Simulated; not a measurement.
# Relaxation around S on the Zn site in Al₂ZnS₄

S on the Zn site in Al₂ZnS₄, a crystal with space group Fd3̄m: charge state +1, in a supercell of 56 atoms whose total spin moment was set to 1 μB. The atoms were relaxed with PBEsol.

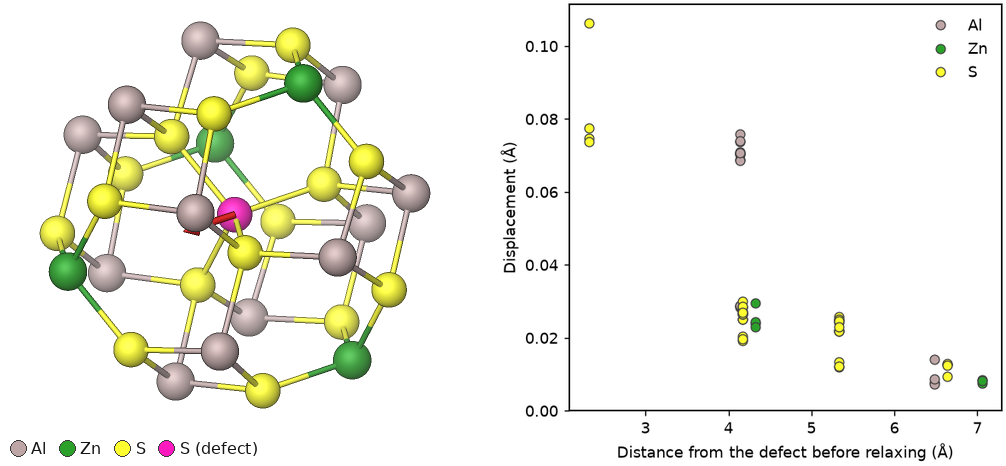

Left: the surroundings of the defect before relaxing, with arrows 3 times as long as the displacements. Right: how far each other atom moves.

The nearest neighbours of the S atom are four S. Some of them move toward it and others away: S from 2.32 Å to 2.28–2.87 Å. S itself leaves the site's centre by 0.45 Å. The largest displacement of another atom is 0.11 Å; beyond 5.0 Å, half the shortest distance between a defect and its periodic image, no atom moves by more than 0.03 Å.

Measured cost: 93 s on 4 threads of Intel Xeon 6975P-C (Granite Rapids), shared host (relaxation of atoms, PBEsol, spin-polarised, Al16Zn7S33, 56 atoms, charge +1, k-mesh 1×1×1, cutoff 420 eV).
